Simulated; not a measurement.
# Li16NO7: field-gradient calculation (part 1 of 2)

The run: field-gradient calculation of Li16NO7 (defect cell, 24 atoms in the cell). Method and program: DFT, PBE, plane waves, PAW, spin-polarised.

Some settings of this run were made unusual or wrong on purpose. Figures and captions count atoms from 1; the log counts them from 0 in places.

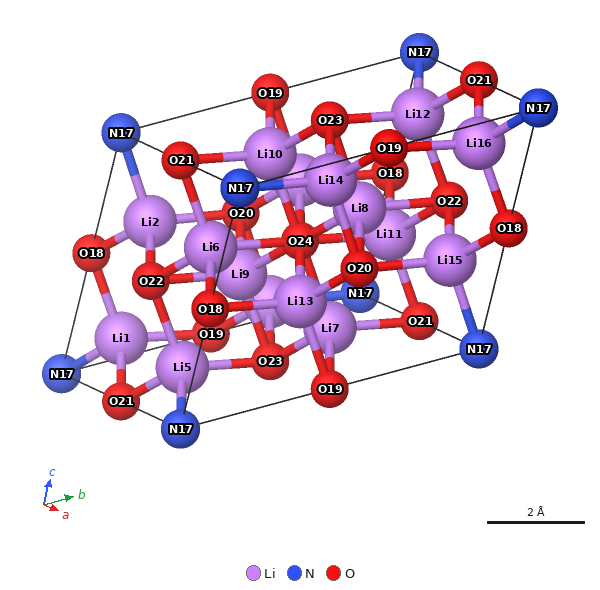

*The structure as given in the input (ball-and-stick view of the cell of the calculation, seen slightly off an axis; atoms are numbered from 1 in the order of the input).*

### Input
```yaml
crystal:
  lattice:
    - [0.0, 4.61, 4.61]
    - [4.61, 0.0, 4.61]
    - [4.61, 4.61, 0.0]
  atoms:
    - { symbol: Li, position: [0.1244410725, 0.1244410725, 0.1330947555] }
    - { symbol: Li, position: [0.1244410725, 0.1244410725, 0.6180230995] }
    - { symbol: Li, position: [0.1342010238, 0.6191197398, 0.1233396182] }
    - { symbol: Li, position: [0.127255784, 0.6236905429, 0.6245268365] }
    - { symbol: Li, position: [0.6191197398, 0.1342010238, 0.1233396182] }
    - { symbol: Li, position: [0.6236905429, 0.127255784, 0.6245268365] }
    - { symbol: Li, position: [0.6256156099, 0.6256156099, 0.1261610094] }
    - { symbol: Li, position: [0.6256156099, 0.6256156099, 0.6226077708] }
    - { symbol: Li, position: [0.3754731635, 0.3754731635, 0.3763094571] }
    - { symbol: Li, position: [0.3754731635, 0.3754731635, 0.872744216] }
    - { symbol: Li, position: [0.3773922292, 0.8738389906, 0.3743843901] }
    - { symbol: Li, position: [0.3819769005, 0.8669052445, 0.8755589275] }
    - { symbol: Li, position: [0.8738389906, 0.3773922292, 0.3743843901] }
    - { symbol: Li, position: [0.8669052445, 0.3819769005, 0.8755589275] }
    - { symbol: Li, position: [0.8766603818, 0.8766603818, 0.3808802602] }
    - { symbol: Li, position: [0.8766603818, 0.8766603818, 0.8657989762] }
    - { symbol: "N", position: [0.0005465782, 0.0005465782, -0.0005465782], spin: 1.0 }
    - { symbol: O, position: [0.0005517653, 0.0005517653, 0.4994482347] }
    - { symbol: O, position: [0.0005523277, 0.5004904167, -0.0005523277] }
    - { symbol: O, position: [0.0005523277, 0.5004904167, 0.4995095833] }
    - { symbol: O, position: [0.5004904167, 0.0005523277, -0.0005523277] }
    - { symbol: O, position: [0.5004904167, 0.0005523277, 0.4995095833] }
    - { symbol: O, position: [0.5005517653, 0.5005517653, -0.0005517653] }
    - { symbol: O, position: [0.5005186763, 0.5005186763, 0.4994813237] }
magnetization:
  spin_polarized: true
  initial_magnetization: 40
kpoints:
  mp_grid: { grid: [4, 4, 4] }
scf:
  occupations: { method: fermi_dirac, width: 0.01 }
  max_iter: 75
hamiltonian:
  xc: pbe
  pseudopotentials: { kind: paw }
output:
  forces: true
  stress: true
  populations: true
  efg:
    quadrupole_moments_barn: { Li: -0.0401, "N": 0.02044, O: -0.02558 }
    contact_densities: true
```

Run on 1 thread of Arm Neoverse V2, 112 GiB of memory available, shared host.

Launched with:
```bash
dft run input.yaml --threads 1 --pin off --max-ram 3072MiB --backend cpu --events-out ev --progress --plain --runs-dir out
```

### Output
```
Engine: dft, aarch64-unknown-linux-gnu
Pseudopotentials: kind: paw
Pseudopotential: Li, paw, valence charge 3, recommended cutoff 420 eV (normal), Li.paw
Pseudopotential: N, paw, valence charge 5, recommended cutoff 420 eV (normal), N.paw
Pseudopotential: O, paw, valence charge 6, recommended cutoff 420 eV (normal), O.paw
Functional definition: PBE
  parameter kappa = 0.804
  parameter beta = 0.06672455060314922
  exchange = pbe_x(kappa = kappa, mu = beta*pi^2/3)
  correlation = pbe_c(beta = beta)
Crystal: 24 atoms, lattice volume = 195.944 Å³
Basis set: ecut = 420 eV, 3839 PW (Γ), exchange–correlation on 90×90×90 points (8 copies of the dense FFT grid, shifted against one another)
Bands: 92, of which v1, the nominal top of the filled ones, is band 48 counted from 1 (47 counted from 0)
Symmetry: 8 space group operations
Space group: I4mm (ITA 107), of the structure as read, at distance tolerance 5.8e-5 Å
Magnetic group: BNS 107.227 (UNI 887), of the structure as read, at distance tolerance 5.8e-5 Å
k-points: 13 of 64 (time reversal used)
Non-local potential: Li, projectors of the file, l = 0: 3, l = 1: 2, l = 2: 1
Non-local potential: N, projectors of the file, l = 0: 2, l = 1: 2, l = 2: 1
Non-local potential: O, projectors of the file, l = 0: 2, l = 1: 2, l = 2: 1
PAW form: soft (Blöchl's): semilocal exchange-correlation on the pseudo side does not see the compensation charge
PAW one-centre angular grid: Li, 110 points (default); XC on 64 Gauss nodes
PAW one-centre angular grid: N, 110 points (default); XC on 64 Gauss nodes
PAW one-centre angular grid: O, 110 points (default); XC on 64 Gauss nodes
Initial density: superposition of atomic densities (chi_scale 0.1, normalization cell, long waves kept (reshape's long-wave potential 0.07 eV rms))
Starting moments: Σ|m| = 40 μB on 24 of 24 sites
Initial wavefunctions: pseudopotential atomic-orbital guess
Functional: x = pbe(κ = 0.804, μ = 0.2195149727645171), c = pbe(β = 0.06672455060314922)
SCF iter   1: F=—  HF=-7592.777222 eV  |F-HF|=—  |Δ(HF+E_count)|=         —  Δρ=2.55e-1 (↑2.32e-1 ↓2.55e-1)  dr2=1.27e1  dr2_m=1.05e2  M=1.000 μB ∫|m|=2.141 μB  β_m=0.30  ethr=3.10e-3  ⟨swp⟩=8.5  Hψ=11961  notcnv=0  defer=68
preconditioner: auto → Kerker (q_TF=auto, 2.418 Å⁻¹)  [metal: Δε(μ)=0.013 eV  Ē_g=17.316 eV  σ=0.010 eV  W_gap=0.32  n_scr=58 (ndim 8)  ℏωp=21.1 eV  f_vac=0.000  D(μ)=9.37/eV (n_scr^D=64)]
spin=Collinear: Kerker preconditioning applied to the charge; magnetization (m = ρ↑ − ρ↓) channel mixes plain (no charge-response kernel on spin).
SCF iter   2: F=—  HF=-7625.798636 eV  |F-HF|=—  |Δ(HF+E_count)|=    3.30e1  Δρ=1.84e-1 (↑1.62e-1 ↓1.84e-1)  dr2=2.77e0  dr2_m=5.33e1  M=1.000 μB ∫|m|=1.881 μB  β_m=0.30  ethr=3.10e-3  ⟨swp⟩=2.0  Hψ=4277  notcnv=0  defer=572
SCF iter   3: F=—  HF=-7639.089419 eV  |F-HF|=—  |Δ(HF+E_count)|=    1.33e1  Δρ=1.31e-1 (↑1.15e-1 ↓1.31e-1)  dr2=1.30e0  dr2_m=2.69e1  M=1.000 μB ∫|m|=1.702 μB  β_m=0.30  ethr=2.92e-3  ⟨swp⟩=2.0  Hψ=2832  notcnv=0  defer=569
SCF iter   4: F=—  HF=-7645.633278 eV  |F-HF|=—  |Δ(HF+E_count)|=    6.54e0  Δρ=8.76e-2 (↑8.76e-2 ↓8.57e-2)  dr2=1.22e-1  dr2_m=1.35e1  M=1.000 μB ∫|m|=1.535 μB  β_m=0.30  ethr=1.37e-3  ⟨swp⟩=2.5  Hψ=3419  notcnv=0  defer=568
SCF iter   5: F=—  HF=-7648.813504 eV  |F-HF|=—  |Δ(HF+E_count)|=    3.18e0  Δρ=6.29e-2 (↑6.29e-2 ↓5.99e-2)  dr2=4.46e-2  dr2_m=6.76e0  M=1.000 μB ∫|m|=1.430 μB  β_m=0.30  ethr=1.28e-4  ⟨swp⟩=2.1  Hψ=3794  notcnv=0  defer=568
SCF iter   6: F=—  HF=-7650.416408 eV  |F-HF|=—  |Δ(HF+E_count)|=    1.60e0  Δρ=4.42e-2 (↑4.42e-2 ↓4.30e-2)  dr2=1.68e-2  dr2_m=3.41e0  M=1.000 μB ∫|m|=1.344 μB  β_m=0.30  ethr=4.69e-5  ⟨swp⟩=2.2  Hψ=4117  notcnv=0  defer=571
SCF iter   7: F=—  HF=-7651.218206 eV  |F-HF|=—  |Δ(HF+E_count)|=   8.02e-1  Δρ=3.13e-2 (↑3.13e-2 ↓3.06e-2)  dr2=8.18e-3  dr2_m=1.72e0  M=1.000 μB ∫|m|=1.276 μB  β_m=0.30  ethr=1.77e-5  ⟨swp⟩=2.3  Hψ=3832  notcnv=0  defer=571
SCF iter   8: F=—  HF=-7651.622809 eV  |F-HF|=—  |Δ(HF+E_count)|=   4.05e-1  Δρ=2.22e-2 (↑2.19e-2 ↓2.22e-2)  dr2=2.87e-3  dr2_m=8.71e-1  M=1.000 μB ∫|m|=1.225 μB  β_m=0.30  ethr=8.61e-6  ⟨swp⟩=2.4  Hψ=3922  notcnv=0  defer=568
SCF iter   9: F=—  HF=-7651.828347 eV  |F-HF|=—  |Δ(HF+E_count)|=   2.06e-1  Δρ=1.59e-2 (↑1.56e-2 ↓1.59e-2)  dr2=2.17e-3  dr2_m=4.45e-1  M=1.000 μB ∫|m|=1.186 μB  β_m=0.30  ethr=3.02e-6  ⟨swp⟩=2.2  Hψ=3686  notcnv=0  defer=571
SCF iter  10: F=—  HF=-7651.933936 eV  |F-HF|=—  |Δ(HF+E_count)|=   1.06e-1  Δρ=1.13e-2 (↑1.13e-2 ↓1.13e-2)  dr2=6.68e-4  dr2_m=2.29e-1  M=1.000 μB ∫|m|=1.155 μB  β_m=0.30  ethr=2.29e-6  ⟨swp⟩=2.3  Hψ=3659  notcnv=0  defer=571
Mixer restart at iter 10: flushing history
spin-set hold released at iteration 10 (site moments contracting): the magnetisation degrees of freedom join the quasi-Newton model from the next iteration; the mixer history was flushed
SCF iter  11: F=—  HF=-7651.989330 eV  |F-HF|=—  |Δ(HF+E_count)|=   5.54e-2  Δρ=8.30e-3 (↑8.08e-3 ↓8.30e-3)  dr2=1.79e-3  dr2_m=1.20e-1  M=1.000 μB ∫|m|=1.133 μB  β_m=0.65  ethr=7.04e-7  ⟨swp⟩=2.0  Hψ=3875  notcnv=0  defer=572
SCF iter  12: F=—  HF=-7652.057548 eV  |F-HF|=—  |Δ(HF+E_count)|=   6.82e-2  Δρ=2.88e-3 (↑6.01e-4 ↓2.88e-3)  dr2=1.02e-2  dr2_m=4.39e-3  M=1.000 μB ∫|m|=1.075 μB  β_m=0.82  ethr=7.04e-7  ⟨swp⟩=3.0  Hψ=4246  notcnv=0  defer=572
SCF iter  13: F=—  HF=-7652.066546 eV  |F-HF|=—  |Δ(HF+E_count)|=   9.00e-3  Δρ=2.39e-3 (↑3.32e-4 ↓2.39e-3)  dr2=1.03e-2  dr2_m=2.65e-3  M=1.000 μB ∫|m|=1.072 μB  β_m=0.91  ethr=7.04e-7  ⟨swp⟩=3.0  Hψ=4174  notcnv=0  defer=577
SCF iter  14: F=—  HF=-7652.067159 eV  |F-HF|=—  |Δ(HF+E_count)|=   6.14e-4  Δρ=1.71e-3 (↑4.68e-4 ↓1.71e-3)  dr2=3.11e-3  dr2_m=1.16e-3  M=1.000 μB ∫|m|=1.073 μB  β_m=0.78  ethr=7.04e-7  ⟨swp⟩=3.0  Hψ=4522  notcnv=0  defer=578
SCF iter  15: F=—  HF=-7652.069004 eV  |F-HF|=—  |Δ(HF+E_count)|=   1.84e-3  Δρ=3.54e-4 (↑2.23e-4 ↓3.54e-4)  dr2=8.35e-4  dr2_m=4.70e-5  M=1.000 μB ∫|m|=1.072 μB  β_m=0.89  ethr=7.04e-7  ⟨swp⟩=2.4  Hψ=3528  notcnv=0  defer=578
SCF iter  16: F=—  HF=-7652.068770 eV  |F-HF|=—  |Δ(HF+E_count)|=   2.35e-4  Δρ=8.29e-4 (↑1.73e-4 ↓8.29e-4)  dr2=1.23e-3  dr2_m=2.98e-4  M=1.000 μB ∫|m|=1.072 μB  β_m=0.74  ethr=7.04e-7  ⟨swp⟩=2.2  Hψ=3058  notcnv=0  defer=575
SCF iter  17: F=—  HF=-7652.068881 eV  |F-HF|=—  |Δ(HF+E_count)|=   1.11e-4  Δρ=4.57e-4 (↑4.69e-5 ↓4.57e-4)  dr2=2.64e-4  dr2_m=9.08e-5  M=1.000 μB ∫|m|=1.072 μB  β_m=0.87  ethr=7.04e-7  ⟨swp⟩=2.0  Hψ=3001  notcnv=0  defer=575
SCF iter  18: F=—  HF=-7652.068870 eV  |F-HF|=—  |Δ(HF+E_count)|=   1.03e-5  Δρ=3.97e-4 (↑5.64e-5 ↓3.97e-4)  dr2=1.57e-4  dr2_m=6.91e-5  M=1.000 μB ∫|m|=1.072 μB  β_m=0.69  ethr=2.78e-7  ⟨swp⟩=2.2  Hψ=3118  notcnv=0  defer=575
SCF iter  19: F=—  HF=-7652.068941 eV  |F-HF|=—  |Δ(HF+E_count)|=   7.11e-5  Δρ=1.84e-4 (↑1.90e-5 ↓1.84e-4)  dr2=3.30e-5  dr2_m=1.51e-5  M=1.000 μB ∫|m|=1.072 μB  β_m=0.84  ethr=1.66e-7  ⟨swp⟩=2.0  Hψ=2467  notcnv=0  defer=575
SCF iter  20: F=—  HF=-7652.069903 eV  |F-HF|=—  |Δ(HF+E_count)|=   9.62e-4  Δρ=3.07e-5 (↑1.09e-5 ↓3.07e-5)  dr2=1.93e-6  dr2_m=3.46e-7  M=1.000 μB ∫|m|=1.072 μB  β_m=0.75  ethr=3.48e-8  ⟨swp⟩=2.0  Hψ=3011  notcnv=0  defer=575
SCF iter  21: F=—  HF=-7652.069904 eV  |F-HF|=—  |Δ(HF+E_count)|=   4.76e-7  Δρ=6.11e-6 (↑3.45e-6 ↓6.11e-6)  dr2=1.92e-7  dr2_m=1.10e-8  M=1.000 μB ∫|m|=1.072 μB  β_m=0.88  ethr=2.03e-9  ⟨swp⟩=2.0  Hψ=2457  notcnv=0  defer=575
SCF iter  22: F=-7652.069904 eV  HF=-7652.069904 eV  |F-HF|=3.41e-8  |Δ(HF+E_count)|=   4.39e-8  Δρ=1.67e-6 (↑1.49e-6 ↓1.67e-6)  dr2=5.63e-8  dr2_m=1.61e-10  M=1.000 μB ∫|m|=1.072 μB  ethr=1.05e-10  ⟨swp⟩=9.9  Hψ=9998  notcnv=0
SCF 1 converged in 22 iterations: F = -7652.069904 eV  dr2 = 5.63e-8
  greatest PAW one-centre occupation: 1.000 electrons in one spin orbital (limit 2), on the Li atom at site 13 (counted from 0), in its partial waves of l = 0
```

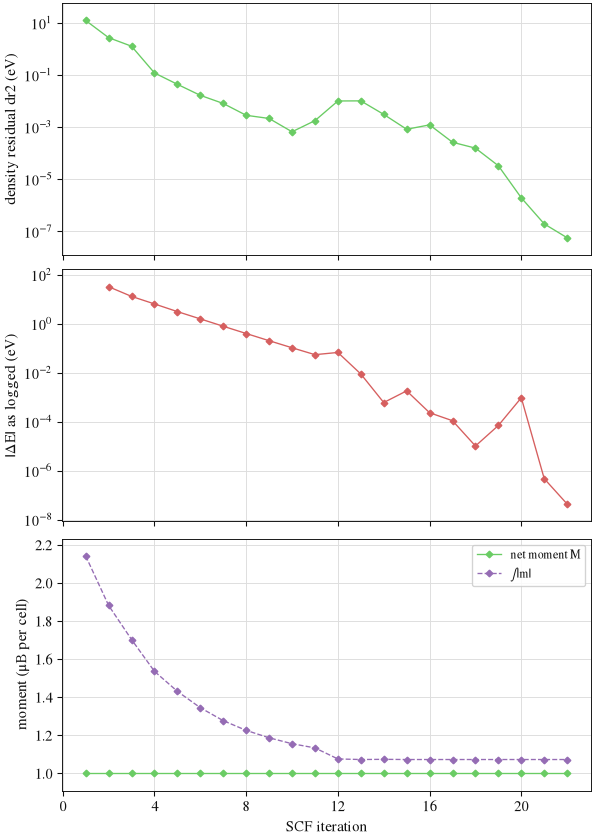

*Convergence of the self-consistent field: density residual dr2, size of the energy change and magnetic moment against the SCF iteration.*

The residual falls unevenly and jumps up by a factor of two or more 2 times on the way down. The net moment stays at 1.0 μB per cell.

```
SCF converged after 22 iterations
Magnetization: 1.0000 μB (48.0000 up, 47.0000 down)
Absolute magnetization: 1.0722 μB (∫|ρ↑−ρ↓|, with the PAW one-centre terms)
Spin contamination: 0.0036 ħ² per cell (⟨S²⟩ above its minimum at these occupations)
Per-site moments (μB) at R_I (Å): [(0.00463423448733191, 0.8044840040271393), (0.004634234487331917, 0.8044840040271393), (0.0046360076897966045, 0.8044781358024082), (-0.00018470002783764787, 0.8196185881134354), (0.00463600768979651, 0.8044781358024082), (-0.0001847000278376532, 0.8196185881134354), (-0.00018486868344637613, 0.819745222426695), (-0.00018486868344635382, 0.8197452224266948), (-0.0001847000278377001, 0.8196185881134354), (-0.0001847000278376982, 0.8196185881134354), (-0.0001848686834464022, 0.8197452224266952), (0.004634234487331866, 0.8044840040271392), (-0.00018486868344640798, 0.8197452224266952), (0.004634234487331833, 0.8044840040271392), (0.004636007689796564, 0.8044781358024082), (0.004636007689796454, 0.8044781358024085), (0.5880693937329533, 0.8376771945384165), (0.005770245416581849, 0.8044781358024082), (0.029898159024763737, 0.8232674337784996), (0.029898159024763712, 0.8232674337784994), (0.02989815902476372, 0.8232674337784996), (0.029898159024763702, 0.8232674337784994), (0.005770245416581833, 0.8044781358024082), (5.099170750275304e-5, 0.8196185881134354)]
Free energy (F): -7652.069904 eV
Harris-Foulkes:  -7652.069904 eV  (|F-HF|=3.41e-8)
Internal energy: -7652.069678 eV  (E = F + TS)
E sigma→0 (E₀):  -7652.069791 eV
Entropy (-TS):   -0.000226 eV (-0.009 meV/atom)
Fermi energy:    3.957178 eV
--- Per-component energies (eV) ---
  E_band       = -1373.312156
  E_kinetic    = 1737.534203
  E_local      = -4382.973904  (includes V_loc(G=0)·N_el)
  E_nonlocal   = -145.906575
  E_hartree    = 1435.154796
  E_xc         = -766.276124
  E_vxc        = -980.334724  (∫ρ·V_xc dr)
  E_paw        = -1570.937337  (= ΣΔE_a)
  E_vpaw       = -471.957771  (= ΣTr[D̂ρ^β])
  E_aug_tail   = 0.018405  (compensation charges beyond the density's cutoff)
  E_ewald      = -3958.683142
  E_smearing   = -0.000226  (= −TS)
  E_closure    = 0.000000  (closes the sum)
  Σ components = -7652.069904   (vs F -7652.069904, Δ=0.00e0)
--- Forces (eV/Å), atoms counted from 1 ---
  atom   1  Li    -0.00107651    -0.00107651    -0.00081279
  atom   2  Li     0.00107651     0.00107651    -0.00081279
  atom   3  Li     0.00074102    -0.00074102     0.00012209
  atom   4  Li    -0.00113034     0.00113034     0.00161099
  atom   5  Li    -0.00074102     0.00074102     0.00012209
  atom   6  Li     0.00113034    -0.00113034     0.00161099
  atom   7  Li     0.00079393     0.00079393    -0.00236756
  atom   8  Li    -0.00079393    -0.00079393    -0.00236756
  atom   9  Li     0.00113034     0.00113034     0.00161099
  atom  10  Li    -0.00113034    -0.00113034     0.00161099
  atom  11  Li    -0.00079393     0.00079393    -0.00236756
  atom  12  Li     0.00107651    -0.00107651    -0.00081279
  atom  13  Li     0.00079393    -0.00079393    -0.00236756
  atom  14  Li    -0.00107651     0.00107651    -0.00081279
  atom  15  Li    -0.00074102    -0.00074102     0.00012209
  atom  16  Li     0.00074102     0.00074102     0.00012209
  atom  17  N      0.00000000    -0.00000000    -0.00218268
  atom  18  O     -0.00000000    -0.00000000    -0.00110398
  atom  19  O      0.00318773     0.00000000     0.00188718
  atom  20  O     -0.00000000    -0.00318773     0.00188718
  atom  21  O     -0.00000000     0.00318773     0.00188718
  atom  22  O     -0.00318773     0.00000000     0.00188718
  atom  23  O     -0.00000000     0.00000000    -0.00110398
  atom  24  O      0.00000000     0.00000000     0.00262056
  max |Σ_I F_I| component: 1.04e-5 eV/Å
```

Cost: the run behind this (24 atoms in its input) took 99 s (wall time) on one thread of Arm Neoverse V2. The machine was shared, so the time is rough. The program was a development build.
